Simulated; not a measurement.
# Atomic motion in the optical modes of TlS

TlS in the tetragonal space group P4/nmm. The arrows show how the atoms move in three of the vibrations at the zone centre; half a period later all arrows turn round. Modes computed with LDA by linear response (a plane-wave cutoff of 844 eV and 8 × 8 × 10 k-points), at the computed lattice constants.

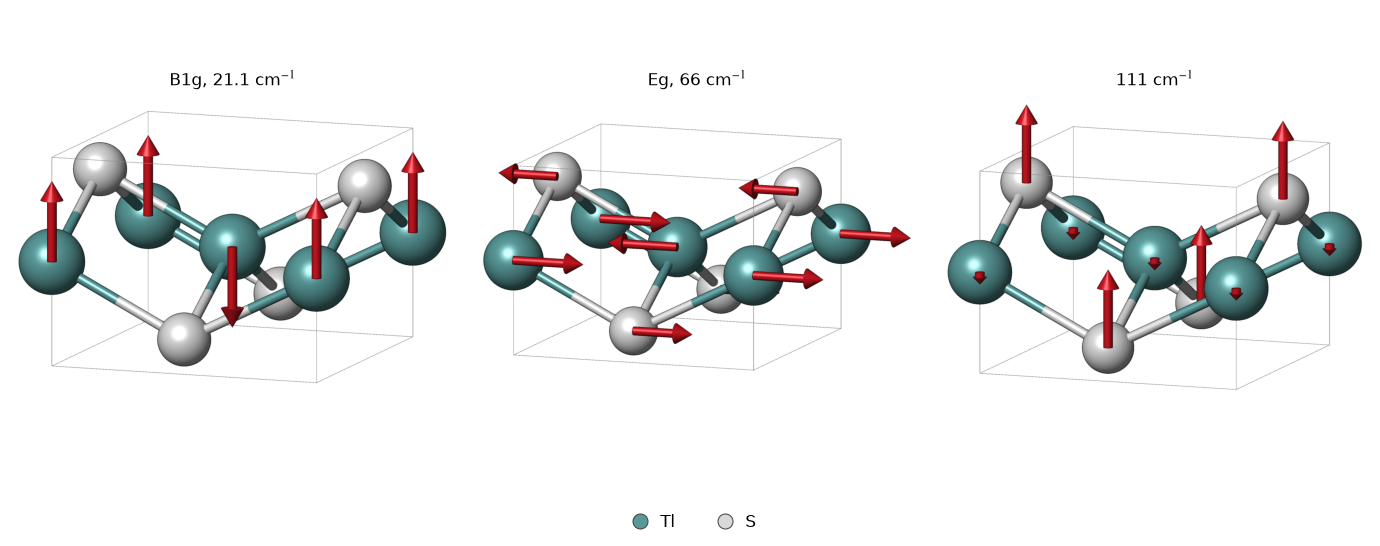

- The B1g mode at 21.1 cm⁻¹: only Tl atoms move.
- The Eg mode at 66 cm⁻¹ is twofold, so the motion can also point elsewhere; in it Tl has 90 % of the kinetic energy.
- The mode at 111 cm⁻¹: S has 86 % of the kinetic energy.

Whether TlS takes this structure at room conditions isn't tested here.

Measured cost: 74 s on 4 threads of Arm Neoverse V2, shared host (DFPT phonons, LDA, TlS, 4 atoms, k-mesh 8×8×10, cutoff 843.6 eV).
